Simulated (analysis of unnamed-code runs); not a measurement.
# Image-charge correction for V_Cl in LiCl, charge −1

A Cl vacancy in LiCl (Fm3̄m), in a supercell of 72 atoms by PBEsol in SIESTA. The plot shows how the electrostatic potential at each atom differs from that in the perfect host once the defect carries the charge −1, beside the potential of a point charge in the host's dielectric, repeated with the cell.

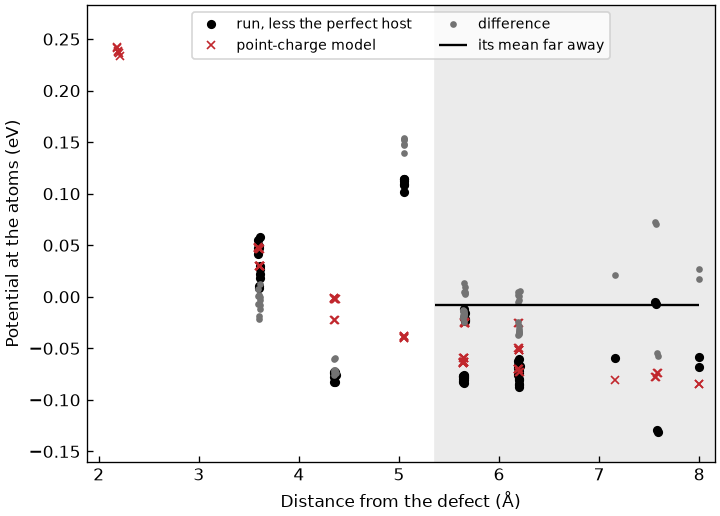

Near the defect the model needn't fit, since the charge is spread out and the atoms there have moved; far away the two should differ by a constant alone. The shaded range begins at 5.4 Å, the radius of the largest sphere that fits into the cell around the defect. Over the 39 atoms there the difference averages −0.008 eV, with a spread of 0.027 eV. The correction to the formation energy is the model's energy plus the charge times that shift: 0.166 + (−1) × (−0.008) = 0.174 eV. The marks of six atoms near the defect lie partly outside the plot.

Unless a measurement is named, the values are calculated.

Wall times in the study that this comes from, which may hold more runs than are used here, all on 1 thread of Arm Neoverse V1, shared host:

| program | run | level | formula | atoms | charge | k-mesh | cutoff | basis | runs | wall time |
| --- | --- | --- | --- | --- | --- | --- | --- | --- | --- | --- |
| Quantum ESPRESSO's pw.x | SCF | PBEsol | LiCl | 2 | 0 | 12×12×12 | 1006.8 eV | – | 1 | 60 s |
| Quantum ESPRESSO's pw.x and pp.x | SCF and post-processing | PBEsol | LiCl | 72 | 0 | – | 1006.8 eV | – | 1 | 14 min |
| Quantum ESPRESSO's pw.x and pp.x | SCF and post-processing | PBEsol | Li36Cl35 | 71 | -1 to +1 | – | 1006.8 eV | – | 2 | 14 to 15 min each |
| Quantum ESPRESSO's pw.x and pp.x | SCF and post-processing | PBEsol, spin-polarised | Li36Cl35 | 71 | 0 | – | 1006.8 eV | – | 1 | 28 min |
